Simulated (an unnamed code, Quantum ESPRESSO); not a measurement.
# BaO (P6_3/mmc): third-order response, part 4 of 4

Wanted: vibrational spectra of BaO (P6_3/mmc) from linear and non-linear response.

Quantum ESPRESSO 8.0 development, patched; DFT LDA, scalar-relativistic, plane waves, PseudoDojo norm-conserving pseudopotentials.

So far, highest mode moved by the LO-TO term (cm⁻¹): step 9 (modes along a direction of q (1 0 0)) 410; step 10 (q direction 0×0×1) 428; step 11 (q direction 1×1×1) 415.

### Step 12. Cross-check with the unnamed code (continued)

Level of this step: DFT LDA, scalar-relativistic, plane waves, norm-conserving pseudopotentials of its library (PseudoDojo's, some remade) (unnamed code).

Transverse modes. Lines of the infrared spectrum (strongest = 100):

```
position (cm⁻¹)  label  IR intensity ((D/Å)²/amu), degenerate modes summed, relative
             84    E2g                                                           0.0
            140    A2u                                                            72
            165    E2u                                                           0.0
            173    B1g                                                           0.0
            215    E1u                                                           100
            434    B2u                                                           0.0
```

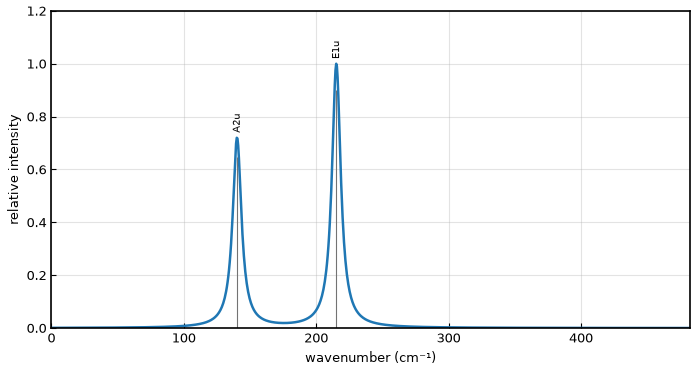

The infrared spectrum, broadened with Lorentzians of width 8 cm⁻¹; bars mark the lines.

Activity x (w_L - w)^4 (n + 1)/w, 532 nm, 300 K. Raman lines, with heights relative to the strongest:

```
position (cm⁻¹)  label  Stokes intensity, strongest 100
             84    E2g                              100
            140    A2u                              0.0
            165    E2u                              0.0
            173    B1g                              0.0
            215    E1u                              0.0
            434    B2u                              0.0
```

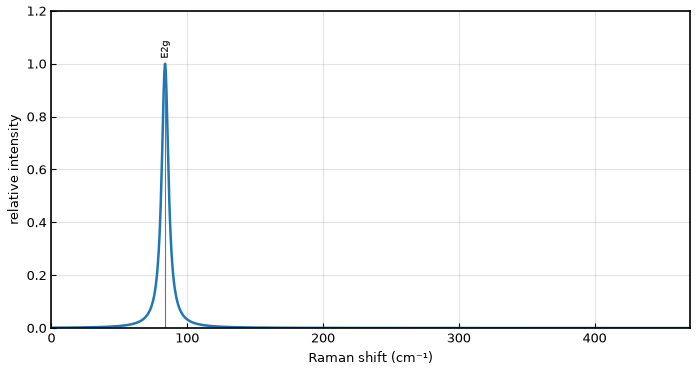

The Raman spectrum, broadened with Lorentzians of width 6 cm⁻¹; bars mark the lines.

### Step 13. The two compared: QE PseudoDojo and the unnamed code, library NC

Worked out from the results:

* root-mean-square difference: 12.03 cm⁻¹
* largest difference: 16.98 cm⁻¹

Frequencies side by side, by row:

```
q (reciprocal lattice)  mode  QE PseudoDojo (cm⁻¹)  unnamed, library NC (cm⁻¹)
                 0 0 0     1                     0                          0
                 0 0 0     2                     0                          0
                 0 0 0     3                     0                          0
                 0 0 0     4                 88.93                      83.69
                 0 0 0     5                 88.93                      83.69
                 0 0 0     6                 156.4                      140.2
                 0 0 0     7                 175.1                        165
                 0 0 0     8                 180.3                        165
                 0 0 0     9                 180.3                        173
                 0 0 0    10                 232.2                      215.2
                 0 0 0    11                 232.2                      215.2
                 0 0 0    12                 438.7                      434.2
```

The two runs side by side. Further quantities:

```
                                                                               quantity  QE PseudoDojo  unnamed, library NC
                                                                                mean ε∞           4.72                4.68
largest Born charge in size (e; the first before, the second after the charge sum rule)          2.619               2.636
                                                       summed IR intensity ((D/Å)²/amu)          66.85               67.64
                                                         summed Raman activity (Å⁴/amu)           8.86                 7.9
```

At the zone centre the largest difference (acoustic modes at Γ apart) is 4 % of the highest mode, but 7 % of the mode at 232 cm⁻¹ on which it sits; the summed Raman activity differs by 12 %.

### Step 14. Results

| Property | Result |
| --- | --- |
| space group after relaxation | P6_3/mmc |
| volume per atom | 19.4 Å³ |
| gap on the k-mesh | 2.38 eV |
| highest optical zone-centre mode (no LO-TO term) | 438.7 cm⁻¹ |
| lowest optical zone-centre mode | 88.9 cm⁻¹ |
| highest mode moved by the LO-TO term | 428.4 cm⁻¹ |
| mean high-frequency dielectric constant | 4.72 |
| largest Born charge in size (third of the trace) | 2.62 e |
| mean static dielectric constant | 21.9 |
| imaginary optical modes at the zone centre (no q mesh in this session) | none |
| largest difference from the unnamed code, library NC | 17.0 cm⁻¹ |

What this shows: The largest Raman activity of BaO (P6_3/mmc) lies at 89 cm⁻¹ and the strongest infrared line at 232 cm⁻¹ (transverse modes). At the LDA level the optical modes of BaO (P6_3/mmc) at the zone centre (no LO-TO term) run from 89 to 439 cm⁻¹. Along the directions run, the highest mode that the macroscopic field moves lies at 428 cm⁻¹. Lattice motion raises the mean dielectric constant from 4.720 to 21.88. The Raman intensities rest on static tensors of the transverse modes; green light lies near or above this gap, where resonance changes them. The Born charge of O is -2.619 e against a formal charge of -2, somewhat above it. Of the 9 optical modes, 2 are Raman active alone, 3 are infrared active alone and 4 are silent; inversion symmetry keeps the two sets apart. QE PseudoDojo and the unnamed code, library NC differ by 12.0 cm⁻¹ in the root mean square and by 17.0 cm⁻¹ at most, 3.9 % of the highest mode compared (acoustic modes at Γ left out); the two use different potentials, and the cell was not relaxed for the second set. These are harmonic frequencies at zero temperature: anharmonic shifts and linewidths and thermal expansion are left out. Spin-orbit coupling is left out, which can matter for the heavy elements here. The published file for Ba has no f projectors, which tends to make oxide cells too large. The total energies of the two programs lie far apart, so at least one potential file in the unnamed code's library differs from the published one read by the first program. The build is a development version in which the Raman tensors of release 7.5 are mended; dynmat.x leaves out the electro-optic term of LO lines. The structure comes from a database and need not be the phase that is stable at ambient conditions.

Measured cost: 3.5 min on 16 threads of Arm Neoverse V2, shared host (unnamed code, DFPT phonons and Raman tensors, LDA, BaO, 4 atoms, k-mesh 9×9×6, cutoff 1142.9 eV).

[Host names and launcher messages were left out of these logs when they were recorded.]

[Logs are printed without paths, hosts, clocks, repeated set-up lines and the standing remarks that a program may print on its own settings, such as how far it seeks lower states.]

[Hosts, paths, dates, database ids (printed as entryN), source tags and the programs' standing remarks are cut or masked in the printed files.]
